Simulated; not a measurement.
Geometry relaxation of C₂H₄NSn

The run: geometry relaxation of C₂H₄NSn, multiplicity 2, SMILES [CH3][SnH][C]#N. Method and program: UKS PBE-D4/def2-SVP.

The geometry: force-field start. Figures and captions count atoms from 1; the log counts them from 0 in places.

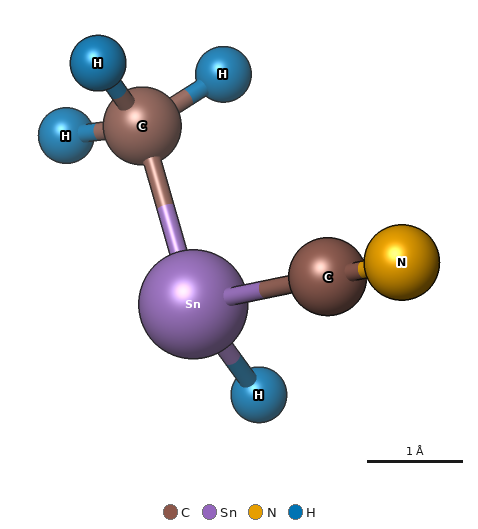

*The starting structure (ball-and-stick view, seen at a tilt). Sticks mark near contacts.*

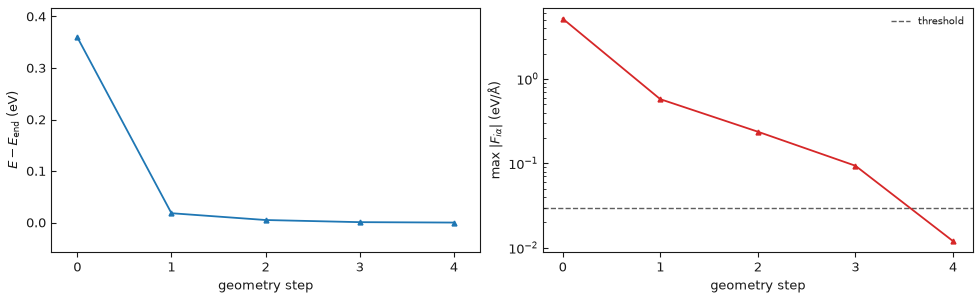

*Progress of the relaxation, step by step (the first geometry is step 0 here and step 1 in the log).*

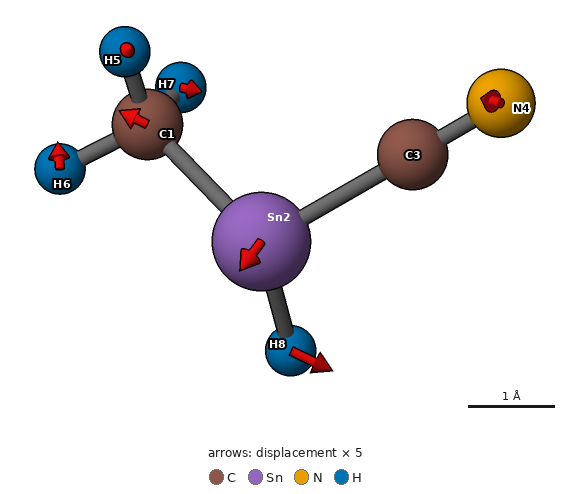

*The starting structure with the displacements as red arrows, magnified 5 times (ball-and-stick view, seen at a tilt). The two geometries are laid on each other by the best rigid fit.*

The largest move after the best rigid fit is that of H8, 0.11 Å. Largest moves by element: H 0.11 Å, Sn 0.09 Å, C 0.08 Å, N 0.08 Å. Distances before and after: C1–Sn2 2.088 → 2.186 Å, Sn2–C3 2.074 → 2.156 Å, C1–H6 1.171 → 1.105 Å, C3–N4 1.236 → 1.177 Å. Among the angles that change: Sn2–C1–H7 112.5° → 106.9°, C3–Sn2–H8 108.8° → 103.6°, H5–C1–H6 105.4° → 110.3°. The energy falls by 0.360 eV in 4 geometry steps. The largest force component goes from 5.2 to 0.012 eV/Å. (Atoms are counted from 1 in the order of the input.)

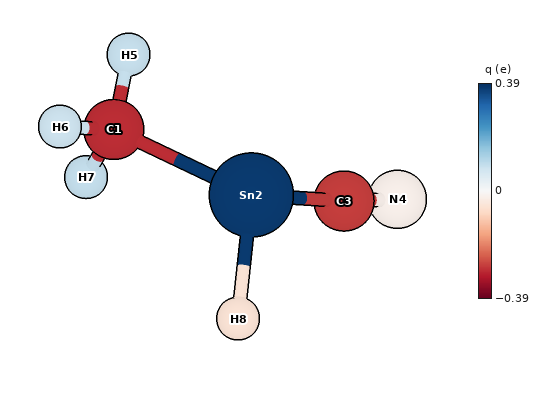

*Mulliken charges, as the colour of each atom (ball-and-stick view, seen at a tilt; atoms are numbered from 1 in the order of the input).*

By element: C −0.29 to −0.27, Sn +0.37, N −0.02 and H −0.05 to +0.09 e.

The input and output of the run follow.

The input
```yaml
crystal:
  periodic: [false, false, false]
  atoms:
    - {symbol: C, position_ang: [-0.705900, 0.996700, -0.388700]}
    - {symbol: Sn, position_ang: [0.087400, -0.328000, 1.016800]}
    - {symbol: C, position_ang: [1.714300, -1.272100, 0.144000]}
    - {symbol: N, position_ang: [2.736400, -1.787200, -0.321400]}
    - {symbol: H, position_ang: [0.006500, 1.794300, -0.696400]}
    - {symbol: H, position_ang: [-1.634600, 1.560500, 0.048900]}
    - {symbol: H, position_ang: [-1.043100, 0.487000, -1.302700]}
    - {symbol: H, position_ang: [-1.068900, -1.508300, 1.443700]}
basis:
  gaussian: {orbitals: def2-SVP}
magnetization: {spin_polarized: true, initial_magnetization: 1}
hamiltonian: {xc: pbe, dispersion: d4}
relax: {f_tol: 0.03, max_steps: 200}
```

Launch command:
```bash
dft run in.yaml --threads 4 --pin off --events-out ev --progress --plain --max-ram 10444MiB
```

What the program printed
```
Functional definition: PBE
  name "PBE"
  cite "Perdew, Burke & Ernzerhof, Phys. Rev. Lett. 77, 3865 (1996) doi:10.1103/PhysRevLett.77.3865"
  parent pbe
  parameter kappa = 0.804
  parameter beta = 0.06672455060314922
  exchange = pbe_x(kappa = kappa, mu = beta*pi^2/3)
  correlation = pbe_c(beta = beta)
1011 factors; their error is unknown
mean field evaluation 1: about -9439.1891 eV, gradient 4.7e1 eV
mean field evaluation 2: about -9367.7124 eV, gradient 1.1e2 eV
mean field evaluation 4: about -9450.7412 eV, gradient 6.3e0 eV
mean field evaluation 8: about -9451.0215 eV, gradient 1.4e-1 eV
mean field evaluation 16: about -9450.9919 eV, gradient 7.8e-4 eV
mean field -9450.99186623 eV, -347.3175449716 hartree, gradient 3.3e-5 eV, S^2 0.751653; 0 other end points of the search recorded, 0 dependent functions left out
the calculation of the forces begins
reference -9450.99190354 eV, -347.3175463427 hartree; 23, 22 occupied and 65, 66 virtual orbitals, 1011 factors
relax step   1: F+E_penalty+E_count = -9451.14861832 eV  Δ(F+E_penalty+E_count) = +0.000e0 eV  max|allowed force component| = 5.176e0 eV/Å  Δτ_max = 0.0000 Å  (32 SCF iters, accepted)
these checks for a lower state are left out or cut short: starts, cluster_reference, orbital_swaps, neighbouring_geometries, increment
1011 factors; their error is unknown
mean field -9451.33572438 eV, -347.3301815257 hartree, gradient 1.1e-5 eV, S^2 0.751229; 0 other end points of the search recorded, 0 dependent functions left out
the calculation of the forces begins
reference -9451.33576194 eV, -347.3301829057 hartree; 23, 22 occupied and 65, 66 virtual orbitals, 1011 factors
relax step   2: F+E_penalty+E_count = -9451.49029933 eV  Δ(F+E_penalty+E_count) = -3.417e-1 eV  max|allowed force component| = 5.761e-1 eV/Å  Δτ_max = 0.1289 Å  (35 SCF iters, accepted)
these checks for a lower state are left out or cut short: starts, cluster_reference, orbital_swaps, neighbouring_geometries, increment
1011 factors; their error is unknown
mean field evaluation 32: about -9451.3483 eV, gradient 8.4e-5 eV
mean field -9451.34825425 eV, -347.3306419897 hartree, gradient 2.0e-5 eV, S^2 0.751206; 0 other end points of the search recorded, 0 dependent functions left out
the calculation of the forces begins
reference -9451.34829174 eV, -347.3306433674 hartree; 23, 22 occupied and 65, 66 virtual orbitals, 1011 factors
relax step   3: F+E_penalty+E_count = -9451.50349482 eV  Δ(F+E_penalty+E_count) = -1.320e-2 eV  max|allowed force component| = 2.374e-1 eV/Å  Δτ_max = 0.0643 Å  (32 SCF iters, accepted)
these checks for a lower state are left out or cut short: starts, cluster_reference, orbital_swaps, neighbouring_geometries, increment
1011 factors; their error is unknown
mean field -9451.35248195 eV, -347.3307973549 hartree, gradient 1.3e-5 eV, S^2 0.751218; 0 other end points of the search recorded, 0 dependent functions left out
the calculation of the forces begins
reference -9451.35251943 eV, -347.3307987322 hartree; 23, 22 occupied and 65, 66 virtual orbitals, 1011 factors
relax step   4: F+E_penalty+E_count = -9451.50765623 eV  Δ(F+E_penalty+E_count) = -4.161e-3 eV  max|allowed force component| = 9.381e-2 eV/Å  Δτ_max = 0.0351 Å  (33 SCF iters, accepted)
these checks for a lower state are left out or cut short: starts, cluster_reference, orbital_swaps, neighbouring_geometries, increment
1011 factors; their error is unknown
mean field -9451.35318282 eV, -347.3308231115 hartree, gradient 1.5e-5 eV, S^2 0.751214; 0 other end points of the search recorded, 0 dependent functions left out
the calculation of the forces begins
reference -9451.35322030 eV, -347.3308244889 hartree; 23, 22 occupied and 65, 66 virtual orbitals, 1011 factors
relax step   5: F+E_penalty+E_count = -9451.50843869 eV  Δ(F+E_penalty+E_count) = -7.825e-4 eV  max|allowed force component| = 1.203e-2 eV/Å  Δτ_max = 0.0178 Å  (33 SCF iters, accepted)
1011 factors; their error is unknown
mean field evaluation 64: about -9451.3532 eV, gradient 6.1e-3 eV
mean field -9451.35318282 eV, -347.3308231115 hartree, gradient 1.5e-5 eV, S^2 0.751214; 1 other end points of the search recorded, 0 dependent functions left out
the calculation of the forces begins
reference -9451.35322030 eV, -347.3308244889 hartree; 23, 22 occupied and 65, 66 virtual orbitals, 1011 factors
Total energy: -9451.50847617 eV, -347.3365300368 hartree
Atom 0 at    -0.735082     1.064137    -0.411874 Å, force     0.000658    -0.010210    -0.003638 eV/Å
Atom 1 at     0.059673    -0.297859     1.101890 Å, force     0.002479    -0.007352     0.004532 eV/Å
Atom 2 at     1.717985    -1.278347     0.133258 Å, force    -0.010457     0.012030     0.002172 eV/Å
Atom 3 at     2.673484    -1.761540    -0.354529 Å, force     0.003925    -0.003703    -0.001876 eV/Å
Atom 4 at     0.043390     1.797877    -0.689090 Å, force     0.000701     0.002599    -0.001980 eV/Å
Atom 5 at    -1.627736     1.582298    -0.015927 Å, force     0.001977     0.000899     0.003077 eV/Å
Atom 6 at    -1.005707     0.446578    -1.290996 Å, force     0.000494     0.004040    -0.002822 eV/Å
Atom 7 at    -1.033907    -1.610244     1.471468 Å, force     0.000222     0.001695     0.000535 eV/Å
Dipole moment:    -0.726986     0.535551     0.242581 e Å
```

Trajectory as extended XYZ (Å, eV, eV/Å), 5 frames, from step=1 to step=5
```
8
Properties=species:S:1:pos:R:3:forces:R:3 step=1 energy=-9451.14862
C    -0.7059    0.9967   -0.3887   -1.6797   2.2097  -0.1888
Sn    0.0874   -0.3280    1.0168   -0.1380   0.1516   1.1298
C     1.7143   -1.2721    0.1440    5.1763  -2.7962  -2.5003
N     2.7364   -1.7872   -0.3214   -4.4279   2.2668   2.0471
H     0.0065    1.7943   -0.6964    0.0309  -0.2180   0.1225
H    -1.6346    1.5605    0.0489    1.3089  -0.9113  -0.5157
H    -1.0431    0.4870   -1.3027   -0.0560  -0.3127  -0.2030
H    -1.0689   -1.5083    1.4437   -0.2144  -0.3899   0.1085
8
Properties=species:S:1:pos:R:3:forces:R:3 step=2 energy=-9451.49030
C    -0.7323    1.0622   -0.4135   -0.5761   0.5486  -0.0905
Sn    0.0721   -0.3136    1.0572   -0.1104  -0.0952   0.2788
C     1.7321   -1.3064    0.1380    0.3283  -0.1554  -0.2070
N     2.7098   -1.7909   -0.3092   -0.2350   0.1059   0.1065
H     0.0134    1.8275   -0.7131    0.0177  -0.1482   0.1097
H    -1.6315    1.5889    0.0109    0.4546  -0.3017  -0.1401
H    -1.0470    0.4964   -1.3133    0.0381  -0.0831   0.0258
H    -1.0245   -1.6212    1.4871    0.0828   0.1292  -0.0833
8
Properties=species:S:1:pos:R:3:forces:R:3 step=3 energy=-9451.50350
C    -0.7447    1.0537   -0.4108    0.1344   0.1102  -0.0898
Sn    0.0742   -0.2910    1.1010   -0.0479  -0.0671  -0.0787
C     1.7246   -1.2836    0.1278   -0.2374   0.1538   0.1540
N     2.6854   -1.7692   -0.3408    0.2293  -0.1265  -0.1307
H     0.0443    1.7841   -0.6771   -0.0961  -0.0122  -0.0373
H    -1.6284    1.5788   -0.0068   -0.0228   0.0192   0.0304
H    -1.0279    0.4583   -1.3038    0.0508  -0.0175   0.0907
H    -1.0355   -1.5881    1.4548   -0.0103  -0.0599   0.0614
8
Properties=species:S:1:pos:R:3:forces:R:3 step=4 energy=-9451.50766
C    -0.7342    1.0686   -0.4107    0.0548  -0.0601  -0.0635
Sn    0.0614   -0.2994    1.0979    0.0536   0.0297  -0.0028
C     1.7167   -1.2843    0.1259   -0.0938   0.0568   0.0618
N     2.6784   -1.7683   -0.3467    0.0752  -0.0430  -0.0496
H     0.0344    1.8126   -0.6931   -0.0099  -0.0455   0.0220
H    -1.6294    1.5760   -0.0128   -0.0629   0.0320   0.0215
H    -1.0008    0.4434   -1.2872    0.0023   0.0471   0.0131
H    -1.0344   -1.6058    1.4709   -0.0192  -0.0170  -0.0024
8
Properties=species:S:1:pos:R:3:forces:R:3 step=5 energy=-9451.50844
C    -0.7351    1.0641   -0.4119    0.0007  -0.0102  -0.0036
Sn    0.0597   -0.2979    1.1019    0.0025  -0.0074   0.0045
C     1.7180   -1.2783    0.1333   -0.0105   0.0120   0.0022
N     2.6735   -1.7615   -0.3545    0.0039  -0.0037  -0.0019
H     0.0434    1.7979   -0.6891    0.0007   0.0026  -0.0020
H    -1.6277    1.5823   -0.0159    0.0020   0.0009   0.0031
H    -1.0057    0.4466   -1.2910    0.0005   0.0040  -0.0028
H    -1.0339   -1.6102    1.4715    0.0002   0.0017   0.0005
```

Key numbers

| quantity | value |
| --- | --- |
| outcome | converged |
| total energy | −9451.5085 eV |
| mean-field energy | −9451.3532 eV |
| dispersion energy | −0.1553 eV |
| ⟨S²⟩ | 0.751 |
| SCF solution under orbital rotations | stable |
| largest force (length of the vector) at the end | 0.016 eV/Å |
| dipole moment | 4.49 D |
| hardware | 4 threads of Intel Xeon @ 2.80GHz, 23 GiB of memory available, shared host |
| wall time | 10 s (CPU time 24 s) |
| peak memory | 0.17 GiB |
